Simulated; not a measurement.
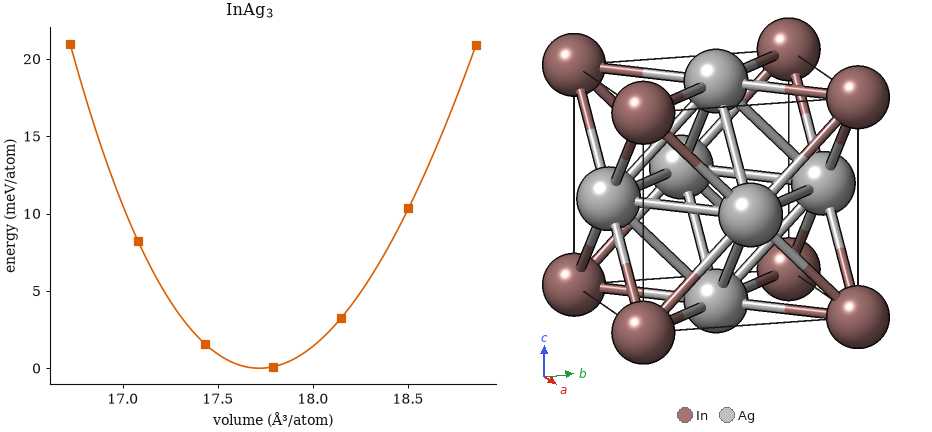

The picture above shows the energy against volume for InAg₃, space group Pm-3m (No. 221). The conventional cell is drawn beside the plot.

The given structure:
```xyz
4
Lattice="4.1440 0.0000 0.0000 0.0000 4.1440 0.0000 0.0000 0.0000 4.1440" Properties=species:S:1:pos:R:3 pbc="T T T"
In    0.0000    0.0000    0.0000
Ag    2.0720    2.0720    0.0000
Ag    2.0720    0.0000    2.0720
Ag    0.0000    2.0720    2.0720
```

Calculation: all-electron LAPW DFT, no spin polarisation; energies at scaled volumes of the given cell, shape and fractions fixed, counted from the fit's minimum, third-order Birch-Murnaghan fit. Level: PBEsol.

- k mesh: 7×7×7
- occupations: Fermi–Dirac
- smearing width: 0.05 eV
- potentials: all electron LAPW, scalar relativistic
- program settings: basis error eV/atom 0.001

From this curve and the settings, what does the calculation give for the pressure at the same points?

The pressure falls from 7.20 GPa at volume 16.72 Å³/atom to −5.47 GPa at 18.86 Å³/atom, and changes sign near 17.72 Å³/atom.

| volume (Å³/atom) | pressure (GPa) |
| --- | --- |
| 16.72 | 7.20 |
| 17.08 | 4.31 |
| 17.44 | 1.79 |
| 17.79 | −0.42 |
| 18.15 | −2.35 |
| 18.50 | −4.02 |
| 18.86 | −5.47 |

Timing: the PBEsol equation of state behind this (4 atoms in its input) took 77 s (wall time) on 2 threads of Arm Neoverse V2. The host was shared, so the time is rough. The program was a development build.
